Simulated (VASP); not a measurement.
# Band structure of TlBiS₂

TlBiS₂ in the trigonal space group R3̄m, a = 4.104 Å and c = 21.872 Å. These bands were computed with TB-mBJ and spin–orbit coupling in VASP (a plane-wave cutoff of 350 eV and 6 × 6 × 6 k-points). Dots are the computed points. Zero is the top of the valence band.

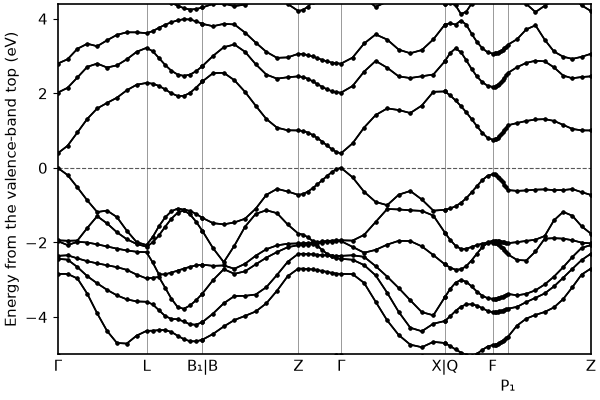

Both band edges lie at Γ on this path. The gap is 0.39 eV and direct on this path, to within 0.01 eV.

| point | highest filled (eV) | lowest empty (eV) | difference (eV) |
| --- | --- | --- | --- |
| Γ | 0.00 | 0.39 | 0.39 |
| L | −2.07 | 2.28 | 4.35 |
| B₁ | −1.34 | 2.32 | 3.66 |
| B | −1.34 | 2.32 | 3.66 |
| Z | −0.72 | 1.00 | 1.73 |
| X | −1.12 | 2.05 | 3.17 |
| Q | −1.12 | 2.05 | 3.17 |
| F | −0.17 | 0.75 | 0.92 |
| P₁ | −0.60 | 1.14 | 1.74 |

Measured cost: 15 min on 8 MPI ranks of Intel Xeon Platinum 8259CL at 2.50GHz (Skylake/Cascade Lake), shared host (VASP, SCF and bands, TB-mBJ, spin-orbit, TlBiS2, 4 atoms, k-mesh 6×6×6, cutoff 350 eV).
